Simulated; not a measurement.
**Geometry relaxation, with input and output: BN (part 1 of 2)**

- system: BN (P4₂/mnm, 8 atoms in the cell)
- method: DFT LDA, scalar-relativistic, plane waves, PAW, PAW set soft_1, no spin polarisation

The structure derives from a Materials Project entry. Figures and captions count atoms from 1; the log counts them from 0 in places.

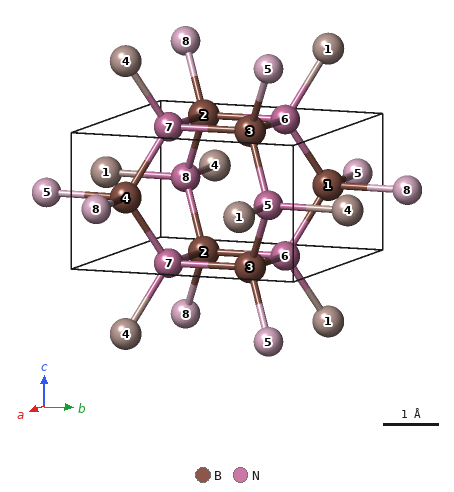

Fig. 1: The input geometry (ball-and-stick view of the cell of the calculation, seen slightly off an axis; neighbours outside the cell are drawn fainter; atoms are numbered from 1 in the order of the input). Near neighbours in the crystal (not all of them lie inside the picture): B has 4 N at 1.54 to 1.60 Å; N has 4 B at 1.54 to 1.60 Å.

**The input**
```yaml
crystal:
  lattice:
    - [4.424223, 0.0, 0.0]
    - [0.0, 4.424223, 0.0]
    - [0.0, 0.0, 2.550356]
  atoms:
    - { symbol: B, position: [0.174283, 0.825717, 0.5] }
    - { symbol: B, position: [0.325717, 0.325717, 0.0] }
    - { symbol: B, position: [0.674283, 0.674283, 0.0] }
    - { symbol: B, position: [0.825717, 0.174283, 0.5] }
    - { symbol: "N", position: [0.812601, 0.812601, 0.5] }
    - { symbol: "N", position: [0.312601, 0.687399, 0.0] }
    - { symbol: "N", position: [0.687399, 0.312601, 0.0] }
    - { symbol: "N", position: [0.187399, 0.187399, 0.5] }
basis:
  ecutwfc: 420
kpoints:
  mp_grid: { grid: [4, 4, 8] }
hamiltonian:
  xc: lda
  pseudopotentials: { kind: paw, paw: { folder: soft_1 } }
scf:
  occupations: { method: gaussian, width: 0.1 }
output:
  forces: true
  stress: true
  eigenvalues: true
relax:
  adjacent_minimum: "off"
  f_tol: 0.05
  max_steps: 80
  cell: { stress_tol: 0.5 }
```

Machine: 4 threads of Arm Neoverse N1, 98 GiB of memory available, shared host.

Run as:
```bash
dft run input.yaml --threads 4 --pin off --max-ram 8192MiB --backend cpu --events-out ev --progress --plain --runs-dir out
```

**Log**
```
Warning: [file] the record states the generating functional pbe (its physics header spells it `PBE`), which answers neither for hamiltonian.xc's functional nor for the lda family's — results may be inconsistent (PPs are generated against a specific XC)
Warning: [file] the record states the generating functional pbe (its physics header spells it `PBE`), which answers neither for hamiltonian.xc's functional nor for the lda family's — results may be inconsistent (PPs are generated against a specific XC)
Engine: dft, aarch64-unknown-linux-gnu
Pseudopotentials: kind: paw
Pseudopotential: B, paw, valence charge 3, recommended cutoff 420 eV (normal), [file]
Pseudopotential: N, paw, valence charge 5, recommended cutoff 420 eV (normal), [file]
Functional definition: SPW92
  exchange = slater_x
  correlation = pw_c
Crystal: 8 atoms, lattice volume = 49.920 Å³
Basis set: ecut = 420 eV, 993 PW (Γ)
Bands: 24, of which v1, the nominal top of the filled ones, is band 16 counted from 1 (15 counted from 0)
Symmetry: 16 space group operations
Space group: P42/mnm (ITA 136), of the structure as read, at distance tolerance 3.7e-5 Å
k-points: 30 of 128
Non-local potential: B, projectors of the file, l = 0: 2, l = 1: 2, l = 2: 1
Non-local potential: N, projectors of the file, l = 0: 2, l = 1: 2, l = 2: 1
PAW form: soft (Blöchl's): semilocal exchange-correlation on the pseudo side does not see the compensation charge
PAW frozen core: B, regenerated for the run's functional, and the local potential with it (the file was generated under x = pbe(κ = 0.804, μ = 0.2195149727645171), c = pbe(β = 0.06672455060314922))
PAW frozen core: N, regenerated for the run's functional, and the local potential with it (the file was generated under x = pbe(κ = 0.804, μ = 0.2195149727645171), c = pbe(β = 0.06672455060314922))
PAW one-centre angular grid: B, 110 points (default); XC on 64 Gauss nodes
PAW one-centre angular grid: N, 110 points (default); XC on 64 Gauss nodes
Initial density: superposition of atomic densities (chi_scale 0.1, normalization cell, long waves kept (reshape's long-wave potential 0.00 eV rms))
Initial wavefunctions: pseudopotential atomic-orbital guess
Functional: x = slater, c = lda
SCF iter   1: F=—  HF=-2108.004618 eV  |F-HF|=—  |Δ(HF+E_count)|=         —  Δρ=1.41e-1  dr2=8.45e0  ethr=3.10e-3  ⟨swp⟩=5.7  Hψ=3267  notcnv=0  defer=6
preconditioner: auto → none  [insulator: Δε(μ)=6.282 eV  Ē_g=17.577 eV  σ=0.100 eV  W_gap=1.00  n_scr=10 (ndim 8)  ℏωp=29.7 eV  f_vac=0.000  D(μ)=0.00/eV (n_scr^D=0)  ε∞_Penn≈3.9]
SCF iter   2: F=—  HF=-2105.192028 eV  |F-HF|=—  |Δ(HF+E_count)|=    2.81e0  Δρ=6.26e-2  dr2=1.10e0  ethr=3.10e-3  ⟨swp⟩=3.0  Hψ=1760  notcnv=0  defer=74
SCF iter   3: F=—  HF=-2104.884086 eV  |F-HF|=—  |Δ(HF+E_count)|=   3.08e-1  Δρ=2.13e-2  dr2=1.35e-1  ethr=3.10e-3  ⟨swp⟩=2.1  Hψ=1211  notcnv=0  defer=74
SCF iter   4: F=—  HF=-2104.848984 eV  |F-HF|=—  |Δ(HF+E_count)|=   3.51e-2  Δρ=5.39e-3  dr2=8.16e-3  ethr=4.23e-4  ⟨swp⟩=2.1  Hψ=1108  notcnv=0  defer=74
SCF iter   5: F=—  HF=-2104.847313 eV  |F-HF|=—  |Δ(HF+E_count)|=   1.67e-3  Δρ=6.73e-4  dr2=1.01e-4  ethr=2.55e-5  ⟨swp⟩=2.2  Hψ=1142  notcnv=0  defer=74
SCF iter   6: F=—  HF=-2104.847306 eV  |F-HF|=—  |Δ(HF+E_count)|=   6.81e-6  Δρ=6.35e-5  dr2=8.59e-7  ethr=3.15e-7  ⟨swp⟩=2.0  Hψ=1076  notcnv=0  defer=74
SCF iter   7: F=—  HF=-2104.847307 eV  |F-HF|=—  |Δ(HF+E_count)|=   1.32e-6  Δρ=7.32e-6  dr2=1.33e-8  ethr=3.13e-10  ⟨swp⟩=10.4  Hψ=3780  notcnv=0
SCF iter   8: F=-2104.847307 eV  HF=-2104.847307 eV  |F-HF|=9.37e-11  |Δ(HF+E_count)|=   4.51e-9  Δρ=7.50e-7  dr2=1.28e-10  ethr=4.14e-11  ⟨swp⟩=2.0  Hψ=2024  notcnv=0
SCF 1 converged in 8 iterations: F = -2104.847307 eV  dr2 = 1.28e-10
  greatest PAW one-centre occupation: 0.782 electrons in one spin orbital (limit 2), on the N atom at site 7 (counted from 0), in its partial waves of l = 0
relax step   1: F+E_penalty+E_count = -2104.84730719 eV  Δ(F+E_penalty+E_count) = +0.000e0 eV  max|allowed force component| = 2.477e-2 eV/Å  Δτ_max = 0.0000 Å  P = -13.295 GPa  Ω = 49.920 Å³  (8 SCF iters, dr2 threshold 1.00e-7 eV, accepted)
Crystal: 8 atoms, lattice volume = 48.831 Å³
Initial density: handed on by an earlier stage of this run
Initial wavefunctions: those handed on with the density
iter 1 solved again at ethr=4.41e-5 eV; its pass at ethr=3.10e-3 eV (dr2=1.41e-2 eV) is discarded
SCF iter   1: F=—  HF=-2104.922250 eV  |F-HF|=—  |Δ(HF+E_count)|=         —  Δρ=5.63e-3  dr2=1.42e-2  ethr=4.41e-5  ⟨swp⟩=1.0  Hψ=3678  notcnv=0
preconditioner: auto → none  [insulator: Δε(μ)=4.770 eV  Ē_g=17.192 eV  σ=0.100 eV  W_gap=1.00  n_scr=10 (ndim 8)  ℏωp=30.1 eV  f_vac=0.000  D(μ)=0.00/eV (n_scr^D=0)  ε∞_Penn≈4.1]
SCF iter   2: F=—  HF=-2104.917182 eV  |F-HF|=—  |Δ(HF+E_count)|=   5.07e-3  Δρ=2.05e-3  dr2=1.60e-3  ethr=4.41e-5  ⟨swp⟩=2.0  Hψ=1151  notcnv=0
SCF iter   3: F=—  HF=-2104.916661 eV  |F-HF|=—  |Δ(HF+E_count)|=   5.21e-4  Δρ=6.29e-4  dr2=1.82e-4  ethr=4.99e-6  ⟨swp⟩=2.4  Hψ=1205  notcnv=0
SCF iter   4: F=—  HF=-2104.916605 eV  |F-HF|=—  |Δ(HF+E_count)|=   5.67e-5  Δρ=1.00e-4  dr2=1.82e-6  ethr=5.68e-7  ⟨swp⟩=2.6  Hψ=1243  notcnv=0
SCF iter   5: F=-2104.916605 eV  HF=-2104.916605 eV  |F-HF|=1.75e-9  |Δ(HF+E_count)|=   6.35e-8  Δρ=1.26e-5  dr2=3.35e-8  ethr=2.50e-9  ⟨swp⟩=6.0  Hψ=3071  notcnv=0
SCF 2 converged in 5 iterations: F = -2104.916605 eV  dr2 = 3.35e-8
  greatest PAW one-centre occupation: 0.784 electrons in one spin orbital (limit 2), on the N atom at site 7 (counted from 0), in its partial waves of l = 0
relax step   2: F+E_penalty+E_count = -2104.91660472 eV  Δ(F+E_penalty+E_count) = -6.930e-2 eV  max|allowed force component| = 4.130e-2 eV/Å  Δτ_max = 0.0014 Å  P = -5.560 GPa  Ω = 48.831 Å³  energy of the carried Pulay correction = +5.183e-3 eV  (5 SCF iters, dr2 threshold 8.00e-7 eV, accepted)
Crystal: 8 atoms, lattice volume = 48.069 Å³
iter 1 solved again at ethr=2.30e-5 eV; its pass at ethr=3.10e-3 eV (dr2=7.36e-3 eV) is discarded
SCF iter   1: F=—  HF=-2104.936113 eV  |F-HF|=—  |Δ(HF+E_count)|=         —  Δρ=4.12e-3  dr2=7.28e-3  ethr=2.30e-5  ⟨swp⟩=1.2  Hψ=3477  notcnv=0
preconditioner: auto → none  [insulator: Δε(μ)=4.726 eV  Ē_g=17.363 eV  σ=0.100 eV  W_gap=1.00  n_scr=10 (ndim 8)  ℏωp=30.3 eV  f_vac=0.000  D(μ)=0.00/eV (n_scr^D=0)  ε∞_Penn≈4.0]
SCF iter   2: F=—  HF=-2104.933525 eV  |F-HF|=—  |Δ(HF+E_count)|=   2.59e-3  Δρ=1.51e-3  dr2=8.36e-4  ethr=2.27e-5  ⟨swp⟩=2.0  Hψ=1146  notcnv=0
SCF iter   3: F=—  HF=-2104.933252 eV  |F-HF|=—  |Δ(HF+E_count)|=   2.73e-4  Δρ=4.69e-4  dr2=9.50e-5  ethr=2.61e-6  ⟨swp⟩=2.5  Hψ=1203  notcnv=0
SCF iter   4: F=—  HF=-2104.933221 eV  |F-HF|=—  |Δ(HF+E_count)|=   3.02e-5  Δρ=7.50e-5  dr2=9.59e-7  ethr=2.97e-7  ⟨swp⟩=2.6  Hψ=1246  notcnv=0
SCF iter   5: F=-2104.933221 eV  HF=-2104.933221 eV  |F-HF|=7.63e-9  |Δ(HF+E_count)|=   1.05e-8  Δρ=7.31e-6  dr2=1.56e-8  ethr=2.50e-9  ⟨swp⟩=5.6  Hψ=2898  notcnv=0
SCF 3 converged in 5 iterations: F = -2104.933221 eV  dr2 = 1.56e-8
  greatest PAW one-centre occupation: 0.785 electrons in one spin orbital (limit 2), on the N atom at site 6 (counted from 0), in its partial waves of l = 0
relax step   3: F+E_penalty+E_count = -2104.93322137 eV  Δ(F+E_penalty+E_count) = -1.662e-2 eV  max|allowed force component| = 2.212e-2 eV/Å  Δτ_max = 0.0028 Å  P = +0.290 GPa  Ω = 48.069 Å³  energy of the carried Pulay correction = +8.870e-3 eV  (5 SCF iters, dr2 threshold 8.00e-7 eV, accepted)
Crystal: 8 atoms, lattice volume = 48.102 Å³
iter 1 solved again at ethr=1.00e-7 eV; its pass at ethr=3.10e-3 eV (dr2=3.21e-5 eV) is discarded
SCF iter   1: F=—  HF=-2104.933199 eV  |F-HF|=—  |Δ(HF+E_count)|=         —  Δρ=3.21e-4  dr2=3.44e-5  ethr=1.00e-7  ⟨swp⟩=2.2  Hψ=3672  notcnv=0
preconditioner: auto → none  [insulator: Δε(μ)=4.680 eV  Ē_g=17.339 eV  σ=0.100 eV  W_gap=1.00  n_scr=10 (ndim 8)  ℏωp=30.3 eV  f_vac=0.000  D(μ)=0.00/eV (n_scr^D=0)  ε∞_Penn≈4.1]
SCF iter   2: F=—  HF=-2104.933187 eV  |F-HF|=—  |Δ(HF+E_count)|=   1.25e-5  Δρ=1.21e-4  dr2=3.63e-6  ethr=1.00e-7  ⟨swp⟩=2.0  Hψ=1081  notcnv=0
SCF iter   3: F=-2104.933186 eV  HF=-2104.933186 eV  |F-HF|=2.82e-7  |Δ(HF+E_count)|=   1.00e-6  Δρ=4.29e-5  dr2=4.94e-7  ethr=2.50e-9  ⟨swp⟩=5.3  Hψ=3136  notcnv=0
SCF 4 converged in 3 iterations: F = -2104.933186 eV  dr2 = 4.94e-7
  greatest PAW one-centre occupation: 0.785 electrons in one spin orbital (limit 2), on the N atom at site 7 (counted from 0), in its partial waves of l = 0
relax step   4: F+E_penalty+E_count = -2104.93318569 eV  Δ(F+E_penalty+E_count) = +3.568e-5 eV  max|allowed force component| = 1.026e-2 eV/Å  Δτ_max = 0.0006 Å  P = +0.017 GPa  Ω = 48.102 Å³  energy of the carried Pulay correction = +8.712e-3 eV  (3 SCF iters, dr2 threshold 8.00e-7 eV, accepted)
Initial wavefunctions: pseudopotential atomic-orbital guess (no wavefunctions were taken with the density)
iter 1 solved again at ethr=2.00e-8 eV; its pass at ethr=3.10e-3 eV (dr2=6.41e-6 eV) is discarded
SCF iter   1: F=—  HF=-2104.926097 eV  |F-HF|=—  |Δ(HF+E_count)|=         —  Δρ=2.53e-4  dr2=4.87e-6  ethr=2.00e-8  ⟨swp⟩=3.5  Hψ=5332  notcnv=0
preconditioner: auto → none  [insulator: Δε(μ)=4.682 eV  Ē_g=17.340 eV  σ=0.100 eV  W_gap=1.00  n_scr=10 (ndim 8)  ℏωp=30.3 eV  f_vac=0.000  D(μ)=0.00/eV (n_scr^D=0)  ε∞_Penn≈4.1]
SCF iter   2: F=—  HF=-2104.926098 eV  |F-HF|=—  |Δ(HF+E_count)|=   4.56e-7  Δρ=1.20e-4  dr2=1.08e-6  ethr=1.52e-8  ⟨swp⟩=2.0  Hψ=1113  notcnv=0
SCF iter   3: F=—  HF=-2104.926098 eV  |F-HF|=—  |Δ(HF+E_count)|=   4.15e-7  Δρ=4.58e-5  dr2=1.48e-7  ethr=3.39e-9  ⟨swp⟩=2.8  Hψ=1212  notcnv=0
SCF iter   4: F=-2104.926098 eV  HF=-2104.926098 eV  |F-HF|=2.05e-10  |Δ(HF+E_count)|=   6.67e-8  Δρ=3.12e-6  dr2=1.10e-9  ethr=2.50e-11  ⟨swp⟩=3.4  Hψ=2961  notcnv=0
SCF 5 converged in 4 iterations: F = -2104.926098 eV  dr2 = 1.10e-9
relax step   5: F+E_penalty+E_count = -2104.92609821 eV  Δ(F+E_penalty+E_count) = +7.087e-3 eV  max|allowed force component| = 1.022e-2 eV/Å  Δτ_max = 0.0000 Å  P = -0.258 GPa  Ω = 48.102 Å³  stress off target by 2.85e-1 GPa  SCF on the basis re-selected at this cell (its energy is not comparable with the rows above)  (4 SCF iters)
```

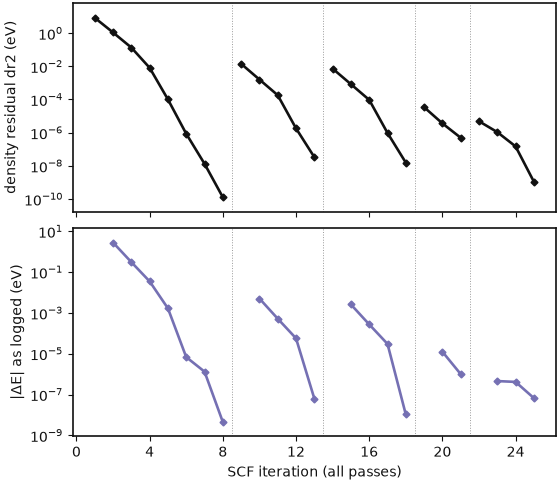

Fig. 2: Convergence of the self-consistent field: density residual dr2 and size of the energy change against the SCF iteration. The dotted lines part the SCF passes of the relaxation: geometry steps, rejected trials and re-solves on a re-selected basis. The 5 passes take 3 to 8 iterations each, 25 in all.

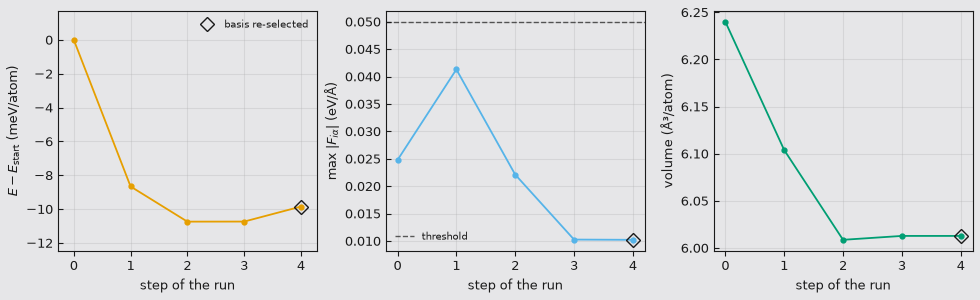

Fig. 3: Progress of the relaxation, step by step (the first geometry is step 0 here and step 1 in the log).

The LDA cell relaxation behind this (8 atoms in its input) took 5.7 s (wall time) on 4 threads of Arm Neoverse N1. The machine was shared, and the program was a development build.
